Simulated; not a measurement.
## The vacancy V_F in KAsF6 (R-3) at charge +1

One charge state (+1) of a vacancy in KAsF6 (R-3), run in a cell of 64 host atoms with 1 F taken out.

Calculated with an electronic-structure code; plane-wave PAW DFT, PBEsol; relaxation and single points of a defect supercell at fixed charge in a uniform background.

### 1. Starting point

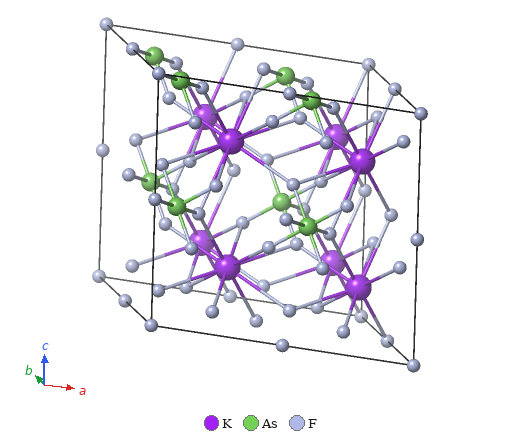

The cell as given, slightly off an axis (potassium purple, arsenic green, fluorine light blue). Bonds to atoms that aren't drawn are left out. Some periodic images of atoms are drawn too.

The cell holds 63 atoms: 8 K, 8 As and 47 F. Its edges and angles: a = 9.871 Å, b = 9.871 Å, c = 9.871 Å, α = 98.2°, β = 98.2°, γ = 98.2°. It derives from KAsF6 (space group R-3). Nearest the centre at fractional (0.388, 0.361, 0.538): As57 at 1.75 Å, F36 at 2.46 Å, F22 at 2.46 Å, F42 at 2.50 Å, F31 at 2.50 Å, K9 at 2.91 Å, F15 at 2.93 Å, F11 at 2.93 Å. The cell carries charge +1.

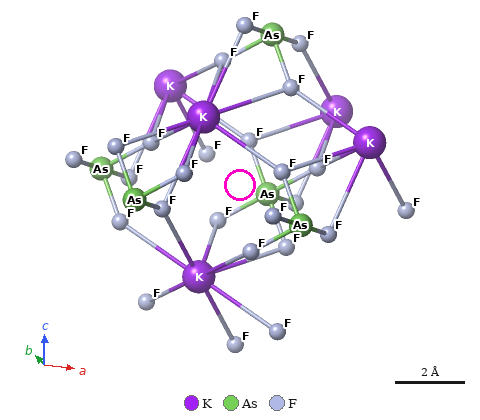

The atoms within 5 Å of the centre. A ring marks the centre wherever it is empty.

As a file:

```xyz
63
Lattice="7.4595 4.3068 4.8216 -7.4595 4.3068 4.8216 0.0000 -8.6135 4.8216" Properties=species:S:1:pos:R:3 pbc="T T T"
K     0.0000    0.0000    3.6162
As    0.0000    0.0000    0.0000
F    -2.4125    1.6239    3.4377
F    -0.2001   -2.9012    3.4377
F    -2.6126   -1.2774    3.7947
F     0.2001    2.9012    3.7947
F     2.4125   -1.6239    3.7947
F     2.6126    1.2774    3.4377
K     0.0000   -4.3068    6.0271
As    0.0000   -4.3068    2.4108
F    -2.4125   -2.6829    5.8485
F    -0.2001   -7.2080    5.8485
F    -2.6126   -5.5841    6.2056
F     2.4125   -5.9306    6.2056
F     2.6126   -3.0294    5.8485
K    -3.7298    2.1534    6.0271
As   -3.7298    2.1534    2.4108
F    -6.1423    3.7773    5.8485
F    -3.9298   -0.7478    5.8485
F    -6.3423    0.8760    6.2056
F    -3.5297    5.0546    6.2056
F    -1.3173    0.5295    6.2056
F    -1.1172    3.4307    5.8485
K    -3.7298   -2.1534    8.4379
As   -3.7298   -2.1534    4.8216
F    -6.1423   -0.5295    8.2594
F    -3.9298   -5.0546    8.2594
F    -6.3423   -3.4307    8.6164
F    -3.5297    0.7478    8.6164
F    -1.3173   -3.7773    8.6164
F    -1.1172   -0.8760    8.2594
K     3.7298    2.1534    6.0271
As    3.7298    2.1534    2.4108
F     1.3173    3.7773    5.8485
F     3.5297   -0.7478    5.8485
F     1.1172    0.8760    6.2056
F     3.9298    5.0546    6.2056
F     6.1423    0.5295    6.2056
F     6.3423    3.4307    5.8485
K     3.7298   -2.1534    8.4379
As    3.7298   -2.1534    4.8216
F     1.3173   -0.5295    8.2594
F     3.5297   -5.0546    8.2594
F     1.1172   -3.4307    8.6164
F     3.9298    0.7478    8.6164
F     6.1423   -3.7773    8.6164
F     6.3423   -0.8760    8.2594
K     0.0000    4.3068    8.4379
As    0.0000    4.3068    4.8216
F    -2.4125    5.9306    8.2594
F    -0.2001    1.4055    8.2594
F    -2.6126    3.0294    8.6164
F     0.2001    7.2080    8.6164
F     2.4125    2.6829    8.6164
F     2.6126    5.5841    8.2594
K     0.0000    0.0000   10.8487
As    0.0000    0.0000    7.2325
F    -2.4125    1.6239   10.6702
F    -0.2001   -2.9012   10.6702
F    -2.6126   -1.2774   11.0272
F     0.2001    2.9012   11.0272
F     2.4125   -1.6239   11.0272
F     2.6126    1.2774   10.6702
```

Screening for the image-charge correction: ε∞ = (1.98, 1.98, 2.03), ε0 = (8.00, 8.00, 5.61), from a response run on this crystal (DFPT, PBEsol) at that run's own cell.

The cell's shortest repeat is 9.9 Å.

### 2. Relaxing the atoms, PBEsol

Each atom starts 0.05 Å or so off its site in a random direction. Forces are taken at one point at (¼, ¼, ¼). The cell holds 1 electron fewer than the neutral one, with a uniform background that keeps it neutral on the whole.

qp1.relax/input.yaml

```yaml
crystal:
  lattice:
    - [3.72977323, 2.15338558, 2.41082324]
    - [-3.72977323, 2.15338558, 2.41082324]
    - [0.0, -4.30677116, 2.41082324]
  atoms:
    - { symbol: K, position: [0.5, 0.5, 0.5] }
    - { symbol: As, position: [0.0, 0.0, 0.0] }
    - { symbol: F, position: [0.27758829, 0.92441315, 0.22395147] }
    - { symbol: F, position: [0.22395147, 0.27758829, 0.92441315] }
    - { symbol: F, position: [0.07558685, 0.77604853, 0.72241171] }
    - { symbol: F, position: [0.77604853, 0.72241171, 0.07558685] }
    - { symbol: F, position: [0.72241171, 0.07558685, 0.77604853] }
    - { symbol: F, position: [0.92441315, 0.22395147, 0.27758829] }
  supercell: [2, 2, 2]
  defects: [{ vacancy: 13 }]
total_charge: 1
basis:
  ecutwfc: 420
  xc_grid: 2
hamiltonian:
  xc: pbesol
kpoints:
  mp_grid: { grid: [1, 1, 1], shift: [0.25, 0.25, 0.25] }
scf:
  occupations: { method: fixed }
  max_iter: 60
output:
  forces: true
  charged_corrections: { epsilon: [1.98, 1.98, 2.03], static_epsilon: [8.0, 8.0, 5.61] }
relax:
  f_tol: 0.02
  max_steps: 80
  random_displacement: { amplitude: 0.05, seed: 299 }
checkpoint:
  write: "../qp1.relax.run"
  compress: false
  write_wavefunctions: true
  write_every: 100000
```

Launch:

```
$ dft run input.yaml --threads 4 --pin off --max-ram 7536MiB --backend cpu --events-out ev --progress --plain --runs-dir out
```

Numbers of over 12 decimals in the logs are rounded to 6 here.

The program printed:

```text
[... repeated set-up lines and file paths are left out, and long positions are rounded to six places ...]
Engine: dft, aarch64-unknown-linux-gnu
Pseudopotentials: kind: paw
Pseudopotential: K, paw, valence charge 9, recommended cutoff 420 eV (normal), K.paw
Pseudopotential: As, paw, valence charge 15, recommended cutoff 420 eV (normal), As.paw
Pseudopotential: F, paw, valence charge 7, recommended cutoff 420 eV (normal), F.paw
Functional definition: PBEsol
  exchange = pbesol_x
  correlation = pbesol_c
Crystal: 63 atoms, lattice volume = 929.417 Å³
Basis set: ecut = 420 eV, 18215 PW (Γ), exchange–correlation on 144×144×144 points (8 copies of the dense FFT grid, shifted against one another)
Bands: 323, of which v1, the nominal top of the filled ones, is band 260 counted from 1 (259 counted from 0)
Symmetry: 1 space group operations
k-points: 1
Non-local potential: K, projectors of the file, l = 0: 3, l = 1: 2, l = 2: 2
Non-local potential: As, projectors of the file, l = 0: 2, l = 1: 2, l = 2: 3, l = 3: 1
Non-local potential: F, projectors of the file, l = 0: 2, l = 1: 2, l = 2: 1
PAW form: soft (Blöchl's): semilocal exchange-correlation on the pseudo side does not see the compensation charge
PAW frozen core: K, regenerated for the run's functional, and the local potential with it (the file was generated under x = pbe(κ = 0.804, μ = 0.219515), c = pbe(β = 0.066725))
PAW frozen core: As, regenerated for the run's functional, and the local potential with it (the file was generated under x = pbe(κ = 0.804, μ = 0.219515), c = pbe(β = 0.066725))
PAW frozen core: F, regenerated for the run's functional, and the local potential with it (the file was generated under x = pbe(κ = 0.804, μ = 0.219515), c = pbe(β = 0.066725))
PAW one-centre angular grid: K, 110 points (default); XC on 64 Gauss nodes
PAW one-centre angular grid: As, 590 points (default); XC on 64 Gauss nodes
PAW one-centre angular grid: F, 110 points (default); XC on 64 Gauss nodes
Initial density: superposition of atomic densities (neutral atoms scaled as one to the charged cell's electrons: chi_scale 0, normalization atom), corrected by the library's trained network
Initial wavefunctions: pseudopotential atomic-orbital guess
Functional: x = pbesol(κ = 0.804, μ = 0.123457), c = pbesol(β = 0.046)
SCF iter   1: F=—  HF=-88277.306455 eV  |F-HF|=—  |Δ(HF+E_count)|=         —  Δρ=1.15e-2  dr2=1.69e0  ethr=1.77e-3  ⟨swp⟩=4.0  Hψ=1192  notcnv=0  defer=57
preconditioner: auto → Resta (q_TF=auto, 2.477 Å⁻¹)  ε∞=2.9  [insulator: Δε(μ)=2.615 eV  Ē_g=18.522 eV  n_scr=230 (ndim 8)  ℏωp=25.5 eV  f_vac=0.214  ε∞_Penn≈2.9]
SCF iter   2: F=—  HF=-88276.771683 eV  |F-HF|=—  |Δ(HF+E_count)|=   5.35e-1  Δρ=4.33e-3  dr2=4.31e-1  ethr=3.25e-4  ⟨swp⟩=3.0  Hψ=562  notcnv=0  defer=61
SCF iter   3: F=—  HF=-88276.602249 eV  |F-HF|=—  |Δ(HF+E_count)|=   1.69e-1  Δρ=2.50e-3  dr2=1.16e-1  ethr=8.29e-5  ⟨swp⟩=3.0  Hψ=610  notcnv=0  defer=61
SCF iter   4: F=—  HF=-88276.553531 eV  |F-HF|=—  |Δ(HF+E_count)|=   4.87e-2  Δρ=1.17e-3  dr2=1.61e-2  ethr=2.24e-5  ⟨swp⟩=3.0  Hψ=532  notcnv=0  defer=61
SCF iter   5: F=—  HF=-88276.550770 eV  |F-HF|=—  |Δ(HF+E_count)|=   2.76e-3  Δρ=9.23e-4  dr2=5.80e-3  ethr=3.10e-6  ⟨swp⟩=3.0  Hψ=610  notcnv=0  defer=61
SCF iter   6: F=—  HF=-88276.550425 eV  |F-HF|=—  |Δ(HF+E_count)|=   3.45e-4  Δρ=2.52e-4  dr2=4.24e-4  ethr=1.12e-6  ⟨swp⟩=2.0  Hψ=531  notcnv=0  defer=61
SCF iter   7: F=—  HF=-88276.550558 eV  |F-HF|=—  |Δ(HF+E_count)|=   1.32e-4  Δρ=1.35e-4  dr2=1.23e-4  ethr=8.16e-8  ⟨swp⟩=2.0  Hψ=530  notcnv=0  defer=61
SCF iter   8: F=—  HF=-88276.550594 eV  |F-HF|=—  |Δ(HF+E_count)|=   3.62e-5  Δρ=5.59e-5  dr2=2.03e-5  ethr=2.37e-8  ⟨swp⟩=2.0  Hψ=482  notcnv=0  defer=61
SCF iter   9: F=-88276.550605 eV  HF=-88276.550601 eV  |F-HF|=3.37e-6  |Δ(HF+E_count)|=   7.29e-6  Δρ=1.78e-5  dr2=2.20e-6  ethr=1.92e-9  ⟨swp⟩=4.0  Hψ=879  notcnv=0
SCF 1 converged in 9 iterations: F = -88276.550605 eV  dr2 = 2.20e-6
  greatest PAW one-centre occupation: 1.000 electrons in one spin orbital (limit 2), on the As atom at site 32 (counted from 0), in its partial waves of l = 2
relax step   1: F+E_penalty+E_count = -88276.55060478 eV  Δ(F+E_penalty+E_count) = +0.000e0 eV  max|allowed force component| = 5.016e0 eV/Å  Δτ_max = 0.0000 Å  (9 SCF iters, dr2 threshold 1.00e-5 eV, accepted)
[... the SCF cycles and remarks between the steps are left out from here to the last step ...]
relax step   2: F+E_penalty+E_count = -88278.17988485 eV  Δ(F+E_penalty+E_count) = -1.629e0 eV  max|allowed force component| = 2.471e0 eV/Å  Δτ_max = 0.1982 Å  (7 SCF iters, dr2 threshold 1.00e-4 eV, accepted)
relax step   3: F+E_penalty+E_count = -88278.83594567 eV  Δ(F+E_penalty+E_count) = -6.561e-1 eV  max|allowed force component| = 3.810e-1 eV/Å  Δτ_max = 0.1291 Å  (7 SCF iters, dr2 threshold 1.00e-4 eV, accepted)
relax step   4: F+E_penalty+E_count = -88278.87555074 eV  Δ(F+E_penalty+E_count) = -3.961e-2 eV  max|allowed force component| = 1.529e-1 eV/Å  Δτ_max = 0.2000 Å  (7 SCF iters, dr2 threshold 9.07e-6 eV, accepted)
relax step   5: F+E_penalty+E_count = -88278.88385647 eV  Δ(F+E_penalty+E_count) = -8.306e-3 eV  max|allowed force component| = 2.470e-1 eV/Å  Δτ_max = 0.1395 Å  (8 SCF iters, dr2 threshold 1.46e-6 eV, accepted)
relax step   6: F+E_penalty+E_count = -88278.88735466 eV  Δ(F+E_penalty+E_count) = -3.498e-3 eV  max|allowed force component| = 4.064e-2 eV/Å  Δτ_max = 0.0807 Å  (7 SCF iters, dr2 threshold 9.83e-6 eV, accepted)
relax step   7: F+E_penalty+E_count = -88278.90107374 eV  Δ(F+E_penalty+E_count) = -1.372e-2 eV  max|allowed force component| = 1.162e-1 eV/Å  Δτ_max = 0.1950 Å  (9 SCF iters, accepted)
relax step   8: F+E_penalty+E_count = -88278.90047524 eV  Δ(F+E_penalty+E_count) = +5.985e-4 eV  max|allowed force component| = 4.348e-1 eV/Å  Δτ_max = 0.1956 Å  (8 SCF iters, dr2 threshold 8.45e-7 eV, rejected (line search))
relax step   9: F+E_penalty+E_count = -88278.91823449 eV  Δ(F+E_penalty+E_count) = -1.716e-2 eV  max|allowed force component| = 7.794e-2 eV/Å  Δτ_max = 0.0978 Å  (9 SCF iters, accepted)
relax step  10: F+E_penalty+E_count = -88278.93465033 eV  Δ(F+E_penalty+E_count) = -1.642e-2 eV  max|allowed force component| = 1.214e-1 eV/Å  Δτ_max = 0.0976 Å  (7 SCF iters, dr2 threshold 2.73e-6 eV, accepted)
relax step  11: F+E_penalty+E_count = -88278.94480416 eV  Δ(F+E_penalty+E_count) = -1.015e-2 eV  max|allowed force component| = 2.412e-1 eV/Å  Δτ_max = 0.1457 Å  (7 SCF iters, dr2 threshold 6.63e-6 eV, accepted)
relax step  12: F+E_penalty+E_count = -88278.95541775 eV  Δ(F+E_penalty+E_count) = -1.061e-2 eV  max|allowed force component| = 2.078e-2 eV/Å  Δτ_max = 0.1247 Å  (5 SCF iters, dr2 threshold 5.82e-5 eV, accepted)
relax step  13: F+E_penalty+E_count = -88278.95542951 eV  Δ(F+E_penalty+E_count) = -1.177e-5 eV  max|allowed force component| = 1.805e-2 eV/Å  Δτ_max = 0.0000 Å  (5 SCF iters, accepted)
relax step  14: F+E_penalty+E_count = -88278.95802246 eV  Δ(F+E_penalty+E_count) = -2.593e-3 eV  max|allowed force component| = 5.706e-2 eV/Å  Δτ_max = 0.1199 Å  (9 SCF iters, accepted)
relax step  15: F+E_penalty+E_count = -88278.95896907 eV  Δ(F+E_penalty+E_count) = -9.466e-4 eV  max|allowed force component| = 6.079e-2 eV/Å  Δτ_max = 0.1076 Å  (7 SCF iters, dr2 threshold 2.45e-6 eV, accepted)
relax step  16: F+E_penalty+E_count = -88278.95969725 eV  Δ(F+E_penalty+E_count) = -7.282e-4 eV  max|allowed force component| = 2.411e-2 eV/Å  Δτ_max = 0.0154 Å  (5 SCF iters, dr2 threshold 3.70e-6 eV, accepted)
relax step  17: F+E_penalty+E_count = -88278.96003290 eV  Δ(F+E_penalty+E_count) = -3.356e-4 eV  max|allowed force component| = 4.547e-3 eV/Å  Δτ_max = 0.0231 Å  (7 SCF iters, accepted)
relax step  18: F+E_penalty+E_count = -88278.96018130 eV  Δ(F+E_penalty+E_count) = -1.484e-4 eV  max|allowed force component| = 7.546e-3 eV/Å  Δτ_max = 0.0380 Å  (7 SCF iters, accepted)
SCF iter   1: F=—  HF=-88278.959922 eV  |F-HF|=—  |Δ(HF+E_count)|=         —  Δρ=1.31e-3  dr2=2.84e-3  ethr=5.98e-6  ⟨swp⟩=5.0  Hψ=818  notcnv=0  defer=61
SCF iter   2: F=—  HF=-88278.959575 eV  |F-HF|=—  |Δ(HF+E_count)|=   3.47e-4  Δρ=6.34e-4  dr2=6.29e-4  ethr=5.46e-7  ⟨swp⟩=2.0  Hψ=608  notcnv=0  defer=55
SCF iter   3: F=—  HF=-88278.959618 eV  |F-HF|=—  |Δ(HF+E_count)|=   4.34e-5  Δρ=7.98e-5  dr2=2.82e-5  ethr=1.21e-7  ⟨swp⟩=2.0  Hψ=529  notcnv=0  defer=55
SCF iter   4: F=—  HF=-88278.960226 eV  |F-HF|=—  |Δ(HF+E_count)|=   6.08e-4  Δρ=3.67e-5  dr2=7.33e-6  ethr=5.42e-9  ⟨swp⟩=3.0  Hψ=481  notcnv=0  defer=55
SCF iter   5: F=—  HF=-88278.960225 eV  |F-HF|=—  |Δ(HF+E_count)|=   3.45e-7  Δρ=1.46e-5  dr2=1.16e-6  ethr=1.41e-9  ⟨swp⟩=2.0  Hψ=416  notcnv=0  defer=55
SCF iter   6: F=—  HF=-88278.960225 eV  |F-HF|=—  |Δ(HF+E_count)|=   1.32e-7  Δρ=4.86e-6  dr2=1.43e-7  ethr=2.23e-10  ⟨swp⟩=2.0  Hψ=487  notcnv=0  defer=55
SCF iter   7: F=-88278.960225 eV  HF=-88278.960225 eV  |F-HF|=3.86e-9  |Δ(HF+E_count)|=   1.68e-8  Δρ=1.17e-6  dr2=1.16e-8  ethr=1.92e-11  ⟨swp⟩=4.0  Hψ=954  notcnv=0
SCF 19 converged in 7 iterations: F = -88278.960225 eV  dr2 = 1.16e-8
relax step  19: F+E_penalty+E_count = -88278.96022535 eV  Δ(F+E_penalty+E_count) = -4.405e-5 eV  max|allowed force component| = 6.828e-3 eV/Å  Δτ_max = 0.0240 Å  (7 SCF iters, accepted)
NSCF: frozen V_eff on 1 k-points
the band table was solved once a step of the walk had ended and its energy, with any forces and stress, was formed, with the checks that follow a solve (1335 applications of the Hamiltonian). They found nothing against the state; [...]
SCF converged after 7 iterations
Free energy (F): -88278.960225 eV
Harris-Foulkes:  -88278.960225 eV  (|F-HF|=3.86e-9)
Internal energy: -88278.960225 eV  (E = F + TS)
E sigma→0 (E₀):  -88278.960225 eV
Fermi energy:    0.503587 eV
--- Per-component energies (eV) ---
  E_band       = -6007.308952
  E_kinetic    = 12528.753768
  E_local      = -59335.578482  (includes V_loc(G=0)·N_el)
  E_nonlocal   = -1704.967969
  E_hartree    = 25386.106327
  E_xc         = -5355.283161
  E_vxc        = -6663.744951  (∫ρ·V_xc dr)
  E_paw        = -29615.573654  (= ΣΔE_a)
  E_vpaw       = -1604.079808  (= ΣTr[D̂ρ^β])
  E_aug_tail   = 0.095349  (compensation charges beyond the density's cutoff)
  E_ewald      = -30193.101717
  E_core_change = 10.589315  (= ΣΔE_core)
  E_smearing   = -0.000000  (= −TS)
  E_closure    = 0.000000  (closes the sum)
  E_deformation_potential = 10.902392  (in the stress; not in F)
  Σ components = -88278.960225   (vs F -88278.960225, Δ=0.00e0)
--- Forces (eV/Å), atoms counted from 1 ---
  atom   1  K     -0.00090610    -0.00093029    -0.00028474
  atom   2  As     0.00252191     0.00270552    -0.00174121
  [... 1 atom left out ...]
  atom   4  F      0.00058493    -0.00034097    -0.00031326
  [... 4 atoms left out ...]
  atom   9  K      0.00001150     0.00010432    -0.00061157
  [... 1 atom left out ...]
  atom  11  F      0.00167910     0.00047665    -0.00008309
  [... 3 atoms left out ...]
  atom  15  F     -0.00069297    -0.00066709     0.00060781
  [... 6 atoms left out ...]
  atom  22  F      0.00064499    -0.00036177    -0.00009241
  [... 8 atoms left out ...]
  atom  31  F      0.00106704     0.00157135    -0.00046579
  [... 4 atoms left out ...]
  atom  36  F     -0.00382540     0.00242925     0.00386388
  [... 5 atoms left out ...]
  atom  42  F     -0.00055814    -0.00054730    -0.00072008
  [... 14 atoms left out ...]
  atom  57  As     0.00202678    -0.00224852    -0.00136365
  [... 6 atoms left out ...]
  max |Σ_I F_I| component: 1.54e-5 eV/Å
--- Charged-cell corrections in eV (Makov–Payne, q = +1.000 e, ε = [8.000, 8.000, 5.610]) ---
  F (periodic)     = -88278.960225  (uncorrected; the corrections below are reported, never added to it)
  E_corr1          = +0.294588  (monopole, q²α_M/2ε̄L, of the cell on which ε is isotropic)
  F Makov-Payne    = -88278.665638  (F + E_corr1; no measured alignment; for a localised charge, not one spread in a band: unchecked)
  no potential alignment in this run, which stands beside a crystal: run the host's input off dft write-host-input, and read the two finished runs by dft place-levels (neither reads a slab, a wire or a sheet, whose cell leaves a vacuum)
--- Band table (eV) ---
  k-point 0: bands = ["-36.2887", "-36.2758", "-36.2679", "-36.1176", [... 315 left out ...] "13.3044", "13.3305", "13.3689", "13.3889"]
--- Relaxed structure (19 steps of the walk, 18 accepted, 0 SCFs on fresh bases) ---
  F+E_penalty+E_count = -88278.96022535 eV   max|allowed force component| = 6.828e-3 eV/Å
  atoms:
    - { symbol: K, position: [0.235847, 0.245966, 0.239006] }
    - { symbol: As, position: [0.005051, 0.003521, 0.001414] }
    [... 1 atom left out ...]
    - { symbol: F, position: [0.117429, 0.140381, 0.463934] }
    [... 4 atoms left out ...]
    - { symbol: K, position: [0.242680, 0.241208, 0.765157] }
    [... 1 atom left out ...]
    - { symbol: F, position: [0.139749, 0.453128, 0.603638] }
    [... 3 atoms left out ...]
    - { symbol: F, position: [0.467176, 0.112948, 0.632377] }
    [... 6 atoms left out ...]
    - { symbol: F, position: [0.354010, 0.539270, 0.384373] }
    [... 8 atoms left out ...]
    - { symbol: F, position: [0.424838, 0.598397, 0.635678] }
    [... 4 atoms left out ...]
    - { symbol: F, position: [0.469172, 0.354972, 0.447226] }
    [... 5 atoms left out ...]
    - { symbol: F, position: [0.638788, 0.511422, 0.617846] }
    [... 14 atoms left out ...]
    - { symbol: As, position: [0.496624, 0.529243, 0.502244] }
    [... 6 atoms left out ...]
```

It took 4.1 min on 4 threads of Arm Neoverse V2, shared host; peak memory 1.9 GiB; 16 min of CPU time.

[end of part 1 of 2]

[Logs are printed without paths, hosts, clocks, repeated set-up lines and the standing remarks that a program may print on its own settings, such as how far it seeks lower states.]

[Hosts, paths, dates, database ids (printed as entryN), source tags and the programs' standing remarks are cut or masked in the printed files.]

[A defect's name tells the site on which it was built; relaxed atoms can leave that site.]

[For some hosts the program warned that the k-mesh of the response run may be too coarse for force constants and the static dielectric constant; such warnings are not shown here.]
